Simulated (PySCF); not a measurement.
# CH₂O: core binding energies at several levels of theory

How much do the core binding energies of CH₂O (`C=O`) depend on the level of theory, and what does each level cost?

Programs: PySCF 2.14.0, with density-fitted response routines of our own. Each step states its level of theory. These are calculated values for one molecule in the gas phase, unless marked as measured. Atoms are numbered from 0 throughout.

**What was measured.**

From Zheng, Zhang, Jin, Southworth, Cheng, Phys. Chem. Chem. Phys. 2022, 24, 13587, for the gas: C1s binding energy of C0 294.47 eV; O1s binding energy of O1 539.48 eV.

The runs below are set against these values where they give the same quantity.

### 1 The molecule as given

4 atoms, charge 0, multiplicity 1; geometry from: GFN2-xTB. The atoms were then displaced at random by about 0.01 Å, so the start is not that level's minimum.

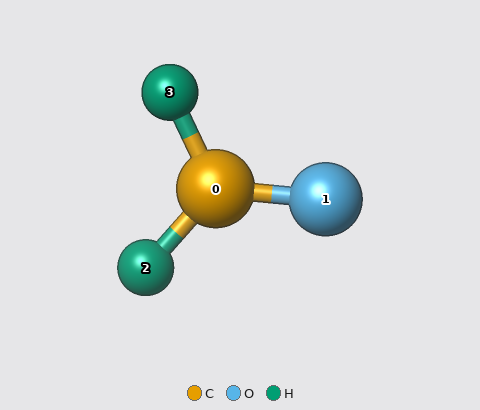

The starting geometry (carbon amber, oxygen blue, hydrogen teal), atoms numbered.

### 2 Optimising the geometry at PBE0-D3(BJ)/def2-SVP

What the job is given:

```
{"job": {"xc": "PBE0", "basis": "def2-SVP", "d3": "d3bj", "grid": 1, "shake": 0.01, "kind": "geom"}, "charge": 0, "multiplicity": 1}
C      0.023580    -0.024540    -0.001750
O      1.170860    -0.213740    -0.016710
H     -0.768640    -0.808510    -0.004830
H     -0.387810     1.021410    -0.009720
```

Command:

```console
$ OMP_NUM_THREADS=1 python probes_run.py task.json out
```

The driver reads the jobs from task.json and runs them one after another.

Log:

```text
step   0  E = -114.28228217  max force = 0.063603
step   1  E = -114.28462397  max force = 0.013576
step   2  E = -114.28458157  max force = 0.006289
step   3  E = -114.28471390  max force = 0.002820
step   4  E = -114.28470409  max force = 0.002506
step   5  E = -114.28473538  max force = 0.001302
step   6  E = -114.28473906  max force = 0.000483
step   7  E = -114.28474005  max force = 0.000020
optimisation converged
```

Run time: 1.7 s. Hardware: 1 thread of Intel Xeon 6975P-C, shared host; peak memory 0.25 GiB.

Step by step: (the energy doesn't fall at every step)

| step | energy from step 0 (eV) | largest force component (eV/Å) |
| --- | --- | --- |
| 0 | 0.0000 | 3.2706 |
| 1 | -0.0637 | 0.6981 |
| 2 | -0.0626 | 0.3234 |
| 3 | -0.0662 | 0.1450 |
| 4 | -0.0659 | 0.1289 |
| 5 | -0.0668 | 0.0670 |
| 6 | -0.0669 | 0.0248 |
| 7 | -0.0669 | 0.0010 |

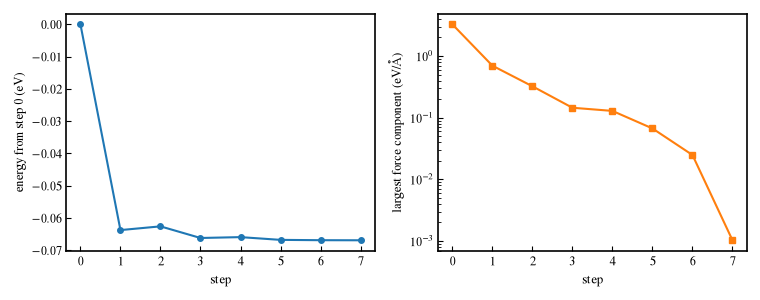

Energy and largest force along the relaxation.

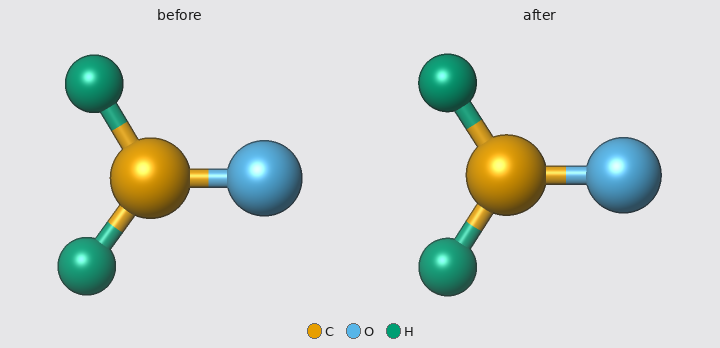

Before and after, at one scale.

Distances of close pairs at the start and the end, largest changes first:

| bond | before (Å) | after (Å) | change (Å) |
| --- | --- | --- | --- |
| C0–O1 | 1.163 | 1.196 | +0.033 |
| C0–H2 | 1.115 | 1.120 | +0.005 |
| C0–H3 | 1.124 | 1.120 | -0.004 |

The final coordinates are the input of the step that follows.

| at the end point | value |
| --- | --- |
| point group (found at 0.08 Å tolerance) | C2v |
| rotational constants (GHz, main isotopes) | 281.1, 39.132, 34.350 |
| dipole moment (D) | 2.18 |

### 3 Core holes by ΔSCF: SCAN, X2C

What the job is given:

```
{"job": {"kind": "xps"}, "charge": 0, "multiplicity": 1}
C      0.093232    -0.045124    -0.026168
O      1.272966    -0.241000    -0.049648
H     -0.655306    -0.878058    -0.035040
H     -0.345324     0.984819     0.006213
```

With the program's defaults for keys left out, this is: delta-SCF UKS SCAN, pcX-2 on the ionised atom, pcseg-1 elsewhere, spin-free X2C.

Log:

```text
ground state, core basis on atom 0 (C), 69 functions
  cycle   1  E = -114.43711600  |g| = 6.35e-01
  cycle   2  E = -113.91902952  |g| = 1.67e+00
  cycle   3  E = -114.51694849  |g| = 7.41e-02
  cycle   4  E = -114.51778156  |g| = 4.20e-02
  cycle   5  E = -114.51820130  |g| = 5.05e-03
  cycle   6  E = -114.51820718  |g| = 1.15e-03
  cycle   7  E = -114.51820721  |g| = 6.58e-05
  E(ground) = -114.52137273 Eh
hole in C 1s of atom 0
  cycle   1  E = -103.17148382  |g| = 1.48e+00
  cycle   2  E = -102.31392481  |g| = 1.97e+00
  cycle   3  E = -103.37041394  |g| = 9.05e-01
  cycle   4  E = -103.65592792  |g| = 3.07e-01
  cycle   5  E = -103.69381664  |g| = 4.63e-02
  cycle   6  E = -103.69530320  |g| = 1.79e-02
  cycle   7  E = -103.69614253  |g| = 1.37e-02
  cycle   8  E = -103.69692906  |g| = 7.58e-03
  cycle   9  E = -103.69706545  |g| = 4.71e-03
  cycle  10  E = -103.69706446  |g| = 2.46e-03
  cycle  11  E = -103.69707614  |g| = 3.02e-04
  E(ion) = -103.69881493 Eh   <S^2> = 0.8902   hole on atom = 1.000   binding energy = 294.497 eV
ground state, core basis on atom 1 (O), 69 functions
  cycle   1  E = -114.54324324  |g| = 9.46e-02
  cycle   2  E = -114.54254995  |g| = 6.80e-02
  cycle   3  E = -114.54206134  |g| = 8.52e-02
  cycle   4  E = -114.54340552  |g| = 6.82e-03
  cycle   5  E = -114.54341750  |g| = 4.60e-04
  E(ground) = -114.54479319 Eh
hole in O 1s of atom 1
  cycle   1  E = -93.92201277  |g| = 2.21e+00
  cycle   2  E = -93.57069062  |g| = 2.15e+00
  cycle   3  E = -94.65429800  |g| = 4.82e-01
  cycle   4  E = -94.70745514  |g| = 1.92e-01
  cycle   5  E = -94.72268633  |g| = 2.41e-02
  cycle   6  E = -94.72293280  |g| = 8.73e-03
  cycle   7  E = -94.72296824  |g| = 2.14e-03
  cycle   8  E = -94.72297194  |g| = 5.46e-04
  cycle   9  E = -94.72297252  |g| = 7.23e-05
  E(ion) = -94.72558201 Eh   <S^2> = 0.7698   hole on atom = 1.000   binding energy = 539.308 eV
```

Run time: 1.3 s. Hardware: 1 thread of Intel Xeon 6975P-C, shared host; peak memory 0.27 GiB.

Binding energies by hole, beside the orbital energy of the ground state; the difference holds orbital relaxation and, for a density functional, its self-interaction error:

| hole | stands for | environment | ΔSCF (eV) | −ε (eV) | ⟨S²⟩ | measured (eV) |
| --- | --- | --- | --- | --- | --- | --- |
| C1s on C0 | C0 | aldehyde carbonyl carbon | 294.50 (doubtful) | 276.4 | 0.890 | 294.47 |
| O1s on O1 | O1 | aldehyde oxygen | 539.31 | 517.1 | 0.770 | 539.48 |

Measured: gas; Zheng, Zhang, Jin, Southworth, Cheng, Phys. Chem. Chem. Phys. 2022, 24, 13587.

Doubtful: the ion did not converge, its hole moved, or its ⟨S²⟩ is well above 0.75.

### 4 X-ray photoelectron lines: r2SCAN, X2C

Same as in step 3 but for these lines:

```diff
@@ -1,2 +1,2 @@
-{"job": {"kind": "xps"}, "charge": 0, "multiplicity": 1}
+{"job": {"kind": "xps", "xc": "r2SCAN"}, "charge": 0, "multiplicity": 1}
 C      0.093232    -0.045124    -0.026168
```

Method: delta-SCF UKS r2SCAN, pcX-2 on the ionised atom, pcseg-1 elsewhere, spin-free X2C.

Log:

```text
ground state, core basis on atom 0 (C), 69 functions
  cycle   1  E = -114.41644896  |g| = 6.61e-01
  cycle   2  E = -113.85182896  |g| = 1.74e+00
  cycle   3  E = -114.50279996  |g| = 7.75e-02
  cycle   4  E = -114.50384950  |g| = 4.53e-02
  cycle   5  E = -114.50432681  |g| = 6.27e-03
  cycle   6  E = -114.50433595  |g| = 7.34e-04
  cycle   7  E = -114.50433553  |g| = 4.90e-05
  E(ground) = -114.50390375 Eh
hole in C 1s of atom 0
  cycle   1  E = -103.16701481  |g| = 1.48e+00
  cycle   2  E = -102.30872981  |g| = 1.96e+00
  cycle   3  E = -103.35121891  |g| = 9.10e-01
  cycle   4  E = -103.64398297  |g| = 3.01e-01
  cycle   5  E = -103.68095389  |g| = 3.57e-02
  cycle   6  E = -103.68178120  |g| = 1.21e-02
  cycle   7  E = -103.68207202  |g| = 7.01e-03
  cycle   8  E = -103.68230217  |g| = 4.18e-03
  cycle   9  E = -103.68239026  |g| = 1.28e-03
  cycle  10  E = -103.68239028  |g| = 5.86e-04
  cycle  11  E = -103.68239099  |g| = 1.16e-04
  E(ion) = -103.68187590 Eh   <S^2> = 0.8358   hole on atom = 1.000   binding energy = 294.482 eV
ground state, core basis on atom 1 (O), 69 functions
  cycle   1  E = -114.52779357  |g| = 1.08e-01
  cycle   2  E = -114.52495978  |g| = 1.32e-01
  cycle   3  E = -114.52708656  |g| = 7.88e-02
  cycle   4  E = -114.52825578  |g| = 9.90e-04
  cycle   5  E = -114.52825682  |g| = 2.84e-04
  E(ground) = -114.52856520 Eh
hole in O 1s of atom 1
  cycle   1  E = -93.91479430  |g| = 2.21e+00
  cycle   2  E = -93.52335004  |g| = 2.18e+00
  cycle   3  E = -94.64471285  |g| = 4.61e-01
  cycle   4  E = -94.69458014  |g| = 1.99e-01
  cycle   5  E = -94.71040337  |g| = 1.91e-02
  cycle   6  E = -94.71057354  |g| = 6.86e-03
  cycle   7  E = -94.71059459  |g| = 9.82e-04
  cycle   8  E = -94.71059601  |g| = 2.06e-04
  E(ion) = -94.71043215 Eh   <S^2> = 0.7649   hole on atom = 1.000   binding energy = 539.279 eV
```

Run time: 1.3 s. Hardware: 1 thread of Intel Xeon 6975P-C, shared host; peak memory 0.27 GiB.

The holes in one table. −ε is the ground-state orbital energy:

| hole | stands for | environment | ΔSCF (eV) | −ε (eV) | ⟨S²⟩ | measured (eV) |
| --- | --- | --- | --- | --- | --- | --- |
| C1s on C0 | C0 | aldehyde carbonyl carbon | 294.48 | 275.9 | 0.836 | 294.47 |
| O1s on O1 | O1 | aldehyde oxygen | 539.28 | 516.6 | 0.765 | 539.48 |

Measured: gas; Zheng, Zhang, Jin, Southworth, Cheng, Phys. Chem. Chem. Phys. 2022, 24, 13587.

### 5 X-ray photoelectron lines: B3LYP, X2C

What the job is given:

```
{"job": {"kind": "xps", "xc": "B3LYP"}, "charge": 0, "multiplicity": 1}
C      0.093232    -0.045124    -0.026168
O      1.272966    -0.241000    -0.049648
H     -0.655306    -0.878058    -0.035040
H     -0.345324     0.984819     0.006213
```

Method: delta-SCF UKS B3LYP, pcX-2 on the ionised atom, pcseg-1 elsewhere, spin-free X2C.

Log:

```text
ground state, core basis on atom 0 (C), 69 functions
  cycle   1  E = -114.47694953  |g| = 6.90e-01
  cycle   2  E = -114.02834534  |g| = 1.64e+00
  cycle   3  E = -114.57370927  |g| = 4.19e-02
  cycle   4  E = -114.57394104  |g| = 2.93e-02
  cycle   5  E = -114.57413215  |g| = 5.72e-03
  cycle   6  E = -114.57413938  |g| = 1.21e-03
  cycle   7  E = -114.57413904  |g| = 8.12e-05
  E(ground) = -114.57413961 Eh
hole in C 1s of atom 0
  cycle   1  E = -103.22904624  |g| = 1.49e+00
  cycle   2  E = -102.52870403  |g| = 1.89e+00
  cycle   3  E = -103.52681856  |g| = 7.60e-01
  cycle   4  E = -103.71547040  |g| = 2.66e-01
  cycle   5  E = -103.74323717  |g| = 2.41e-02
  cycle   6  E = -103.74363593  |g| = 7.34e-03
  cycle   7  E = -103.74376741  |g| = 4.21e-03
  cycle   8  E = -103.74387513  |g| = 1.99e-03
  cycle   9  E = -103.74389214  |g| = 3.89e-04
  E(ion) = -103.74387776 Eh   <S^2> = 0.7902   hole on atom = 1.000   binding energy = 294.706 eV
ground state, core basis on atom 1 (O), 69 functions
  cycle   1  E = -114.59842462  |g| = 7.19e-02
  cycle   2  E = -114.59756384  |g| = 7.83e-02
  cycle   3  E = -114.59833278  |g| = 4.21e-02
  cycle   4  E = -114.59864804  |g| = 1.22e-03
  cycle   5  E = -114.59864734  |g| = 2.22e-04
  E(ground) = -114.59862734 Eh
hole in O 1s of atom 1
  cycle   1  E = -93.98733756  |g| = 2.22e+00
  cycle   2  E = -93.68183561  |g| = 2.14e+00
  cycle   3  E = -94.74138818  |g| = 3.81e-01
  cycle   4  E = -94.77636364  |g| = 1.38e-01
  cycle   5  E = -94.78377148  |g| = 1.13e-02
  cycle   6  E = -94.78383774  |g| = 2.92e-03
  cycle   7  E = -94.78384388  |g| = 8.33e-04
  cycle   8  E = -94.78384471  |g| = 2.52e-04
  E(ion) = -94.78386472 Eh   <S^2> = 0.7602   hole on atom = 1.000   binding energy = 539.187 eV
```

It took 1.1 s on 1 thread of Intel Xeon 6975P-C, shared host; peak memory 0.28 GiB.

The holes in one table. −ε is the ground-state orbital energy:

| hole | stands for | environment | ΔSCF (eV) | −ε (eV) | ⟨S²⟩ | measured (eV) |
| --- | --- | --- | --- | --- | --- | --- |
| C1s on C0 | C0 | aldehyde carbonyl carbon | 294.71 | 279.8 | 0.790 | 294.47 |
| O1s on O1 | O1 | aldehyde oxygen | 539.19 | 521.5 | 0.760 | 539.48 |

Measured: gas; Zheng, Zhang, Jin, Southworth, Cheng, Phys. Chem. Chem. Phys. 2022, 24, 13587.

### 6 Core holes by ΔSCF: PBE0, X2C

What the job is given:

```
{"job": {"kind": "xps", "xc": "PBE0"}, "charge": 0, "multiplicity": 1}
C      0.093232    -0.045124    -0.026168
O      1.272966    -0.241000    -0.049648
H     -0.655306    -0.878058    -0.035040
H     -0.345324     0.984819     0.006213
```

With the program's defaults for keys left out, this is: delta-SCF UKS PBE0, pcX-2 on the ionised atom, pcseg-1 elsewhere, spin-free X2C.

Log:

```text
ground state, core basis on atom 0 (C), 69 functions
  cycle   1  E = -114.35005412  |g| = 6.52e-01
  cycle   2  E = -114.01661150  |g| = 1.45e+00
  cycle   3  E = -114.43812182  |g| = 3.11e-02
  cycle   4  E = -114.43826633  |g| = 2.01e-02
  cycle   5  E = -114.43835241  |g| = 4.72e-03
  cycle   6  E = -114.43835735  |g| = 1.11e-03
  cycle   7  E = -114.43835759  |g| = 7.82e-05
  E(ground) = -114.43838155 Eh
hole in C 1s of atom 0
  cycle   1  E = -103.11721734  |g| = 1.49e+00
  cycle   2  E = -102.56312804  |g| = 1.77e+00
  cycle   3  E = -103.43869466  |g| = 7.17e-01
  cycle   4  E = -103.61067998  |g| = 2.29e-01
  cycle   5  E = -103.63137364  |g| = 2.14e-02
  cycle   6  E = -103.63181118  |g| = 8.66e-03
  cycle   7  E = -103.63205211  |g| = 5.77e-03
  cycle   8  E = -103.63229810  |g| = 2.58e-03
  cycle   9  E = -103.63232406  |g| = 4.81e-04
  cycle  10  E = -103.63232435  |g| = 1.31e-04
  E(ion) = -103.63233641 Eh   <S^2> = 0.8166   hole on atom = 1.000   binding energy = 294.047 eV
ground state, core basis on atom 1 (O), 69 functions
  cycle   1  E = -114.46303403  |g| = 9.41e-02
  cycle   2  E = -114.46227652  |g| = 7.47e-02
  cycle   3  E = -114.46264397  |g| = 5.98e-02
  cycle   4  E = -114.46327846  |g| = 5.22e-04
  cycle   5  E = -114.46327887  |g| = 9.05e-05
  E(ground) = -114.46325751 Eh
hole in O 1s of atom 1
  cycle   1  E = -93.87003067  |g| = 2.22e+00
  cycle   2  E = -93.67279292  |g| = 2.03e+00
  cycle   3  E = -94.63205607  |g| = 3.55e-01
  cycle   4  E = -94.66364685  |g| = 1.21e-01
  cycle   5  E = -94.66927401  |g| = 9.80e-03
  cycle   6  E = -94.66932975  |g| = 2.82e-03
  cycle   7  E = -94.66933813  |g| = 9.68e-04
  cycle   8  E = -94.66933972  |g| = 3.08e-04
  E(ion) = -94.66936051 Eh   <S^2> = 0.7624   hole on atom = 1.000   binding energy = 538.619 eV
```

Wall time 1.1 s (1 thread of Intel Xeon 6975P-C, shared host); peak memory 0.28 GiB.

The holes in one table. −ε is the ground-state orbital energy:

| hole | stands for | environment | ΔSCF (eV) | −ε (eV) | ⟨S²⟩ | measured (eV) |
| --- | --- | --- | --- | --- | --- | --- |
| C1s on C0 | C0 | aldehyde carbonyl carbon | 294.05 | 281.1 | 0.817 | 294.47 |
| O1s on O1 | O1 | aldehyde oxygen | 538.62 | 523.5 | 0.762 | 539.48 |

Measured: gas; Zheng, Zhang, Jin, Southworth, Cheng, Phys. Chem. Chem. Phys. 2022, 24, 13587.

(Part 1 of 3 ends here.)
